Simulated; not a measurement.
# LaSnRh: geometry relaxation (part 1 of 2)

System: LaSnRh (9 atoms in the cell).
Method: DFT r2SCAN, scalar-relativistic, plane waves, PAW, no spin polarisation.

The structure derives from a Materials Project entry. Figures and captions count atoms from 1; the log counts them from 0 in places.

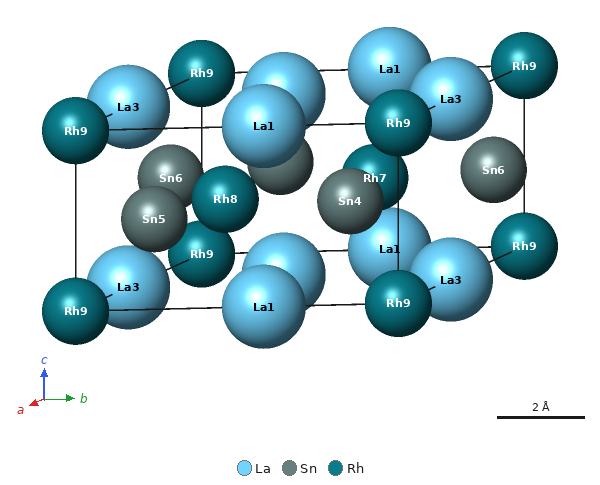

The starting structure (spheres-only view of the cell of the calculation, seen slightly off an axis; atoms are numbered from 1 in the order of the input).

### Results in brief

```tsv
quantity	value
outcome	converged
space group (tolerance 0.01 Å)	P-62m (189)
electrons treated	126
free energy	−56164.2017 eV
Fermi energy	14.587 eV
gap on the k-point mesh	none (metallic)
pressure	0.00 GPa
final volume	207.30 Å³
largest force (length of the vector) at the end	0.001 eV/Å
final cell	a = 7.508 Å, b = 7.508 Å, c = 4.247 Å, α = 90.00°, β = 90.00°, γ = 120.00°
hardware	4 threads of Arm Neoverse V2, 24 GiB of memory available, shared host
wall time	2.1 min (CPU time 8.1 min)
peak memory	1.4 GiB
```

### Input
```yaml
crystal:
  lattice:
    - [7.5089007006, 0.0, 0.0]
    - [-3.7544503503, 6.5028987612, 0.0]
    - [0.0, 0.0, 4.2453459519]
  atoms:
    - { symbol: La, position: [0.0, 0.5830708507, 0.0] }
    - { symbol: La, position: [0.4169291493, 0.4169291493, 0.0] }
    - { symbol: La, position: [0.5830708507, 0.0, 0.0] }
    - { symbol: Sn, position: [0.7560939213, 0.7560939213, 0.5] }
    - { symbol: Sn, position: [0.0, 0.2439060787, 0.5] }
    - { symbol: Sn, position: [0.2439060787, 0.0, 0.5] }
    - { symbol: Rh, position: [0.3333333333, 0.6666666667, 0.5] }
    - { symbol: Rh, position: [0.6666666667, 0.3333333333, 0.5] }
    - { symbol: Rh, position: [0.0, 0.0, 0.0] }
basis:
  ecutwfc: 500
  ecutrho_ratio: 4
kpoints:
  mp_grid: { grid: [6, 6, 8] }
hamiltonian:
  xc: r2scan
scf:
  occupations: { method: gaussian, width: 0.05 }
output:
  forces: true
  stress: true
  eigenvalues: true
relax:
  f_tol: 0.01
  max_steps: 40
  cell: { stress_tol: 0.1, fix: [volume] }
```

Run as:
```bash
dft run input.yaml --threads 4 --pin off --max-ram 10240MiB --backend cpu --events-out ev --progress --plain --runs-dir out
```

### Log
```
Engine: dft, aarch64-unknown-linux-gnu
Pseudopotentials: kind: paw
Pseudopotential: La, paw, valence charge 11, recommended cutoff 500 eV (meta_gga), La.paw
Pseudopotential: Sn, paw, valence charge 14, recommended cutoff 500 eV (meta_gga), Sn.paw
Pseudopotential: Rh, paw, valence charge 17, recommended cutoff 500 eV (meta_gga), Rh.paw
Functional definition: r2SCAN
  parameter k0 = 0.174
  parameter k1 = 0.065
  parameter a1 = 4.9479
  exchange = r2scan_x(k0 = k0, k1 = k1, a1 = a1)
  correlation = r2scan_c
Crystal: 9 atoms, lattice volume = 207.299 Å³
Basis set: ecut = 500 eV, 5265 PW (Γ), exchange–correlation on 240×240×128 points (64 copies of the dense FFT grid, shifted against one another)
Bands: 76, of which v1, the nominal top of the filled ones, is band 63 counted from 1 (62 counted from 0)
Symmetry: 12 space group operations
Space group: P-62m (ITA 189), of the structure as read, at distance tolerance 5.9e-5 Å
k-points: 35 of 288 (time reversal used)
Non-local potential: La, projectors of the file, l = 0: 3, l = 1: 2, l = 2: 2, l = 3: 3
Non-local potential: Sn, projectors of the file, l = 0: 2, l = 1: 2, l = 2: 2, l = 3: 2
Non-local potential: Rh, projectors of the file, l = 0: 3, l = 1: 2, l = 2: 2, l = 3: 1
PAW form: soft (Blöchl's): semilocal exchange-correlation on the pseudo side does not see the compensation charge
PAW frozen core: La, regenerated for the run's functional (the file was generated under x = pbe(κ = 0.804, μ = 0.2195149727645171), c = pbe(β = 0.06672455060314922))
PAW frozen core: Sn, regenerated for the run's functional (the file was generated under x = pbe(κ = 0.804, μ = 0.2195149727645171), c = pbe(β = 0.06672455060314922))
PAW frozen core: Rh, regenerated for the run's functional (the file was generated under x = pbe(κ = 0.804, μ = 0.2195149727645171), c = pbe(β = 0.06672455060314922))
PAW one-centre angular grid: La, 974 points (default); XC on 160 Gauss nodes
PAW one-centre angular grid: Sn, 590 points (default); XC on 249 of its mesh's 2787 points in the sphere
PAW one-centre angular grid: Rh, 590 points (default); XC on 160 Gauss nodes
Initial density: superposition of atomic densities (neutral atoms: chi_scale 0, normalization atom), corrected by the library's trained network
Initial wavefunctions: pseudopotential atomic-orbital guess
Functional: x = r2scan, c = r2scan; τ floored in thin density (d = 2e-4 eV/Å³)
SCF iter   1: F=—  HF=-56164.061265 eV  |F-HF|=—  |Δ(HF+E_count)|=         —  Δρ=1.32e-2  dr2=8.79e-1  dr2_τ=5.98e-2  ethr=1.77e-3  ⟨swp⟩=8.1  Hψ=11117  notcnv=0  defer=52
preconditioner: auto → Kerker (q_TF=auto, 2.511 Å⁻¹)  [metal: Δε(μ)=0.019 eV  Ē_g=13.666 eV  σ=0.050 eV  W_gap=0.21  n_scr=56 (ndim 8)  ℏωp=25.3 eV  f_vac=0.000  D(μ)=8.25/eV (n_scr^D=68)]
SCF iter   2: F=—  HF=-56164.222629 eV  |F-HF|=—  |Δ(HF+E_count)|=   1.61e-1  Δρ=7.28e-3  dr2=1.66e-1  dr2_τ=2.46e-2  ethr=6.98e-4  ⟨swp⟩=3.5  Hψ=4115  notcnv=0  defer=227
SCF iter   3: F=—  HF=-56164.212567 eV  |F-HF|=—  |Δ(HF+E_count)|=   1.01e-2  Δρ=3.32e-3  dr2=8.50e-2  dr2_τ=1.03e-3  ethr=1.32e-4  ⟨swp⟩=3.1  Hψ=3568  notcnv=0  defer=227
SCF iter   4: F=—  HF=-56164.201493 eV  |F-HF|=—  |Δ(HF+E_count)|=   1.11e-2  Δρ=1.20e-3  dr2=4.39e-3  dr2_τ=2.55e-4  ethr=6.74e-5  ⟨swp⟩=3.9  Hψ=4518  notcnv=0  defer=227
SCF iter   5: F=—  HF=-56164.201635 eV  |F-HF|=—  |Δ(HF+E_count)|=   1.42e-4  Δρ=9.12e-4  dr2=4.63e-3  dr2_τ=2.32e-4  ethr=3.49e-6  ⟨swp⟩=2.3  Hψ=4859  notcnv=0  defer=230
SCF iter   6: F=—  HF=-56164.201411 eV  |F-HF|=—  |Δ(HF+E_count)|=   2.24e-4  Δρ=4.23e-4  dr2=7.38e-4  dr2_τ=3.38e-5  ethr=3.49e-6  ⟨swp⟩=2.0  Hψ=2880  notcnv=0  defer=230
SCF iter   7: F=—  HF=-56164.201392 eV  |F-HF|=—  |Δ(HF+E_count)|=   1.93e-5  Δρ=2.24e-4  dr2=2.18e-4  dr2_τ=8.53e-6  ethr=5.86e-7  ⟨swp⟩=2.0  Hψ=3265  notcnv=0  defer=230
SCF iter   8: F=—  HF=-56164.201377 eV  |F-HF|=—  |Δ(HF+E_count)|=   1.49e-5  Δρ=8.07e-5  dr2=2.74e-5  dr2_τ=2.55e-7  ethr=1.73e-7  ⟨swp⟩=1.9  Hψ=2946  notcnv=0  defer=230
SCF iter   9: F=—  HF=-56164.201678 eV  |F-HF|=—  |Δ(HF+E_count)|=   3.01e-4  Δρ=1.34e-5  dr2=9.31e-7  dr2_τ=1.25e-8  ethr=2.17e-8  ⟨swp⟩=2.0  Hψ=3870  notcnv=0  defer=230
SCF iter  10: F=-56164.201678 eV  HF=-56164.201678 eV  |F-HF|=1.02e-8  |Δ(HF+E_count)|=   2.24e-8  Δρ=2.89e-6  dr2=3.20e-8  dr2_τ=1.01e-9  ethr=7.94e-11  ⟨swp⟩=17.6  Hψ=17851  notcnv=0
SCF 1 converged in 10 iterations: F = -56164.201678 eV  dr2 = 3.20e-8
  greatest PAW one-centre occupation: 1.000 electrons in one spin orbital (limit 2), on the Rh atom at site 8 (counted from 0), in its partial waves of l = 1
relax step   1: F+E_penalty+E_count = -56164.20167787 eV  Δ(F+E_penalty+E_count) = +0.000e0 eV  max|allowed force component| = 1.055e-2 eV/Å  Δτ_max = 0.0000 Å  P = +0.005 GPa  Ω = 207.299 Å³  fix = [volume]  reactions: volume +0.005 GPa  (10 SCF iters, dr2 threshold 1.00e-7 eV, accepted)
Initial density: handed on by an earlier stage of this run
Initial wavefunctions: those handed on with the density
iter 1 solved again at ethr=2.12e-7 eV; its pass at ethr=3.10e-3 eV (dr2=2.67e-4 eV) is discarded
SCF iter   1: F=—  HF=-56164.201067 eV  |F-HF|=—  |Δ(HF+E_count)|=         —  Δρ=2.02e-4  dr2=2.65e-4  dr2_τ=1.76e-4  ethr=2.12e-7  ⟨swp⟩=2.0  Hψ=10019  notcnv=0
preconditioner: auto → Kerker (q_TF=auto, 2.511 Å⁻¹)  [metal: Δε(μ)=0.011 eV  Ē_g=13.389 eV  σ=0.050 eV  W_gap=0.13  n_scr=56 (ndim 8)  ℏωp=25.3 eV  f_vac=0.000  D(μ)=8.87/eV (n_scr^D=68)]
SCF iter   2: F=—  HF=-56164.201366 eV  |F-HF|=—  |Δ(HF+E_count)|=   2.99e-4  Δρ=1.09e-4  dr2=4.38e-5  dr2_τ=3.42e-6  ethr=2.10e-7  ⟨swp⟩=2.0  Hψ=4445  notcnv=0
SCF iter   3: F=—  HF=-56164.201370 eV  |F-HF|=—  |Δ(HF+E_count)|=   4.19e-6  Δρ=6.40e-5  dr2=3.26e-5  dr2_τ=1.17e-6  ethr=3.47e-8  ⟨swp⟩=2.0  Hψ=3267  notcnv=0
SCF iter   4: F=—  HF=-56164.201363 eV  |F-HF|=—  |Δ(HF+E_count)|=   7.35e-6  Δρ=2.20e-5  dr2=1.97e-6  dr2_τ=7.03e-8  ethr=2.59e-8  ⟨swp⟩=2.0  Hψ=3078  notcnv=0
SCF iter   5: F=—  HF=-56164.201658 eV  |F-HF|=—  |Δ(HF+E_count)|=   2.95e-4  Δρ=1.40e-5  dr2=4.41e-7  dr2_τ=3.79e-8  ethr=1.56e-9  ⟨swp⟩=2.0  Hψ=4315  notcnv=0
SCF iter   6: F=—  HF=-56164.201658 eV  |F-HF|=—  |Δ(HF+E_count)|=   8.81e-8  Δρ=9.06e-6  dr2=2.19e-7  dr2_τ=2.21e-8  ethr=3.50e-10  ⟨swp⟩=2.0  Hψ=3681  notcnv=0
SCF iter   7: F=—  HF=-56164.201658 eV  |F-HF|=—  |Δ(HF+E_count)|=   1.69e-8  Δρ=2.15e-6  dr2=1.26e-8  dr2_τ=2.57e-10  ethr=1.74e-10  ⟨swp⟩=2.0  Hψ=3290  notcnv=0
SCF iter   8: F=-56164.201658 eV  HF=-56164.201658 eV  |F-HF|=1.60e-10  |Δ(HF+E_count)|=   9.17e-9  Δρ=4.90e-7  dr2=8.86e-10  dr2_τ=2.37e-11  ethr=5.52e-12  ⟨swp⟩=13.2  Hψ=15321  notcnv=0
SCF 2 converged in 8 iterations: F = -56164.201658 eV  dr2 = 8.86e-10
relax step   2: F+E_penalty+E_count = -56164.20165810 eV  Δ(F+E_penalty+E_count) = +1.977e-5 eV  max|allowed force component| = 1.478e-2 eV/Å  Δτ_max = 0.0024 Å  P = -0.009 GPa  Ω = 207.299 Å³  energy of the carried Pulay correction = +4.830e-17 eV  fix = [volume]  (8 SCF iters, dr2 threshold 6.96e-9 eV, rejected (line search))
iter 1 solved again at ethr=7.63e-8 eV; its pass at ethr=3.10e-3 eV (dr2=9.61e-5 eV) is discarded
SCF iter   1: F=—  HF=-56164.201307 eV  |F-HF|=—  |Δ(HF+E_count)|=         —  Δρ=1.21e-4  dr2=9.68e-5  dr2_τ=5.87e-5  ethr=7.63e-8  ⟨swp⟩=2.0  Hψ=9946  notcnv=0
preconditioner: auto → Kerker (q_TF=auto, 2.511 Å⁻¹)  [metal: Δε(μ)=0.015 eV  Ē_g=13.391 eV  σ=0.050 eV  W_gap=0.17  n_scr=56 (ndim 8)  ℏωp=25.3 eV  f_vac=0.000  D(μ)=8.84/eV (n_scr^D=68)]
SCF iter   2: F=—  HF=-56164.201411 eV  |F-HF|=—  |Δ(HF+E_count)|=   1.05e-4  Δρ=6.51e-5  dr2=1.50e-5  dr2_τ=1.29e-6  ethr=7.63e-8  ⟨swp⟩=2.0  Hψ=4445  notcnv=0
SCF iter   3: F=—  HF=-56164.201410 eV  |F-HF|=—  |Δ(HF+E_count)|=   1.67e-6  Δρ=3.73e-5  dr2=1.12e-5  dr2_τ=3.79e-7  ethr=1.19e-8  ⟨swp⟩=2.0  Hψ=3263  notcnv=0
SCF iter   4: F=—  HF=-56164.201706 eV  |F-HF|=—  |Δ(HF+E_count)|=   2.96e-4  Δρ=1.31e-5  dr2=7.07e-7  dr2_τ=2.16e-8  ethr=8.89e-9  ⟨swp⟩=2.0  Hψ=3070  notcnv=0
SCF iter   5: F=—  HF=-56164.201706 eV  |F-HF|=—  |Δ(HF+E_count)|=   3.71e-8  Δρ=8.51e-6  dr2=1.61e-7  dr2_τ=1.47e-8  ethr=5.61e-10  ⟨swp⟩=2.0  Hψ=4319  notcnv=0
SCF iter   6: F=—  HF=-56164.201706 eV  |F-HF|=—  |Δ(HF+E_count)|=   3.00e-8  Δρ=5.72e-6  dr2=9.28e-8  dr2_τ=9.08e-9  ethr=1.28e-10  ⟨swp⟩=2.0  Hψ=3493  notcnv=0
SCF iter   7: F=—  HF=-56164.201706 eV  |F-HF|=—  |Δ(HF+E_count)|=   2.91e-9  Δρ=1.34e-6  dr2=4.69e-9  dr2_τ=9.00e-11  ethr=7.37e-11  ⟨swp⟩=2.0  Hψ=3234  notcnv=0
SCF iter   8: F=-56164.201706 eV  HF=-56164.201706 eV  |F-HF|=3.64e-11  |Δ(HF+E_count)|=   3.54e-9  Δρ=2.80e-7  dr2=2.87e-10  dr2_τ=7.29e-12  ethr=1.00e-12  ⟨swp⟩=10.4  Hψ=17078  notcnv=0
SCF 3 converged in 8 iterations: F = -56164.201706 eV  dr2 = 2.87e-10
relax step   3: F+E_penalty+E_count = -56164.20170575 eV  Δ(F+E_penalty+E_count) = -2.788e-5 eV  max|allowed force component| = 9.047e-4 eV/Å  Δτ_max = 0.0010 Å  P = -0.002 GPa  Ω = 207.299 Å³  energy of the carried Pulay correction = +2.415e-17 eV  fix = [volume]  reactions: volume -0.002 GPa  (8 SCF iters, accepted)
Initial wavefunctions: pseudopotential atomic-orbital guess (no wavefunctions were taken with the density)
iter 1 solved again at ethr=4.05e-7 eV; its pass at ethr=3.10e-3 eV (dr2=5.10e-4 eV) is discarded
SCF iter   1: F=—  HF=-56164.201408 eV  |F-HF|=—  |Δ(HF+E_count)|=         —  Δρ=1.84e-6  dr2=1.58e-9  dr2_τ=1.73e-9  ethr=4.05e-7  ⟨swp⟩=4.0  Hψ=19647  notcnv=0
eigensolver tolerance schedule: the retry pair's looser diagonalisation over-reported the residual by 323075.66 of it (diagonalisation noise at an unbounded share of the residual, at the tolerance the schedule requests for it); recorded, not acted on — ethr = c·dr2/N_el stays at c = 1.0e-1
preconditioner: auto → Kerker (q_TF=auto, 2.511 Å⁻¹)  [metal: Δε(μ)=0.014 eV  Ē_g=13.391 eV  σ=0.050 eV  W_gap=0.16  n_scr=56 (ndim 8)  ℏωp=25.3 eV  f_vac=0.000  D(μ)=8.84/eV (n_scr^D=68)]
SCF iter   2: F=—  HF=-56164.201705 eV  |F-HF|=—  |Δ(HF+E_count)|=   2.96e-4  Δρ=8.99e-7  dr2=6.30e-10  dr2_τ=8.23e-10  ethr=1.25e-12  ⟨swp⟩=4.7  Hψ=9151  notcnv=0
SCF iter   3: F=-56164.201705 eV  HF=-56164.201705 eV  |F-HF|=0.00e0  |Δ(HF+E_count)|=  1.24e-10  Δρ=6.08e-7  dr2=2.05e-10  dr2_τ=1.41e-10  ethr=1.00e-12  ⟨swp⟩=10.9  Hψ=11923  notcnv=0
SCF 4 converged in 3 iterations: F = -56164.201705 eV  dr2 = 2.05e-10
relax step   4: F+E_penalty+E_count = -56164.20170468 eV  Δ(F+E_penalty+E_count) = +1.071e-6 eV  max|allowed force component| = 9.054e-4 eV/Å  Δτ_max = 0.0000 Å  P = -0.002 GPa  Ω = 207.299 Å³  fix = [volume]  reactions: volume -0.002 GPa  stress off target by 6.11e-3 GPa on what of the cell is left free  SCF on the basis re-selected at this cell (its energy is not comparable with the rows above)  (3 SCF iters)
```

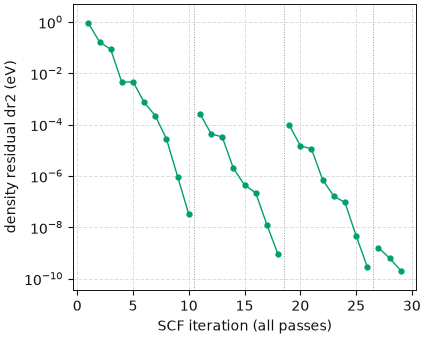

Convergence of the self-consistent field: density residual dr2 against the SCF iteration. The dotted lines part the SCF passes of the relaxation: geometry steps, rejected trials and re-solves on a re-selected basis. The passes take 10, 8, 8 and 3 iterations.

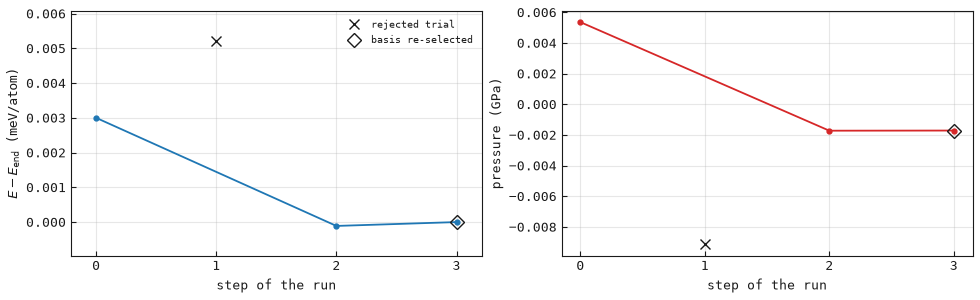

Progress of the relaxation, step by step (the first geometry is step 0 here and step 1 in the log). No atom moves by more than 0.005 Å relative to the cell. The space group stays P-62m (No. 189). Over 2 geometry steps the energy falls by next to nothing (0.0 meV per atom). Largest force component: 0.011 eV/Å at the start, 0.0009 eV/Å at the end. The pressure goes from 0.01 to 0.00 GPa. The line search rejected the trial step at point 1 (counted from 0) and went back. A last SCF at the same geometry on a re-selected plane-wave basis shifts the energy by +0.0 meV per atom.
